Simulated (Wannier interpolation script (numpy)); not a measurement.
# HfPd: spin Hall effect against filling

HfPd in the cubic space group Pm3̄m, a = 3.306 Å. The sum runs over 76 × 76 × 76 k-points of a Wannier model, built from a PBE run with spin–orbit coupling in the unnamed code on 4 × 4 × 4 points, with Fermi occupations at 300 K. Here σ^z_xy means spin along z carried along x by a field along y, in units of (ħ/e) S/cm; papers that use ħ/2e print twice the number. In this cubic crystal one number holds for every such set of perpendicular axes, up to the sign.

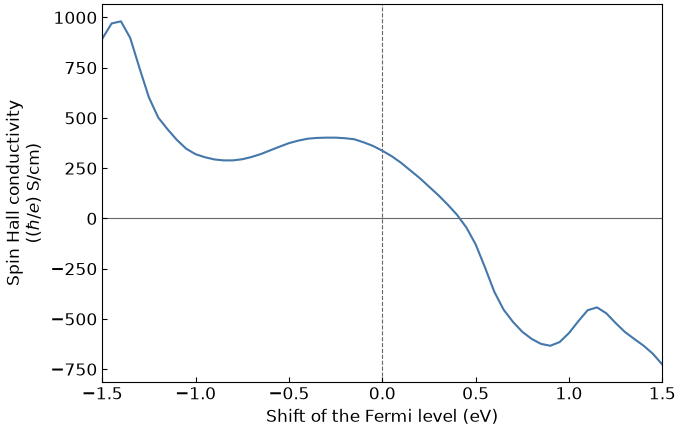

The spin Hall conductivity of the neutral crystal, at zero shift, is 337 (ħ/e) S/cm. It is sensitive to the filling: within 0.1 eV to either side it ranges from 277 to 379 (ħ/e) S/cm. The sign changes at about +0.40 eV. The curve lies farthest from zero at −1.40 eV, with 980 (ħ/e) S/cm. Other potentials or Wannier functions can move such values by a tenth or more. Moving along the axis means filling or emptying the same bands, so it only hints at what an alloy would do. This is the intrinsic part alone; skew scattering and side jump are left out. The run says nothing on whether this crystal structure is the stable one.

Values given without a source come from calculations.

The run (Wannier interpolation script, sums over meshes up to 76×76×76, PBE, spin-orbit, HfPd, 2 atoms, k-mesh 4×4×4, cutoff 420 eV) took 43 s on 4 threads of Intel Xeon Platinum 8488C (Sapphire Rapids), shared host. The earlier runs whose files it reads are not counted.
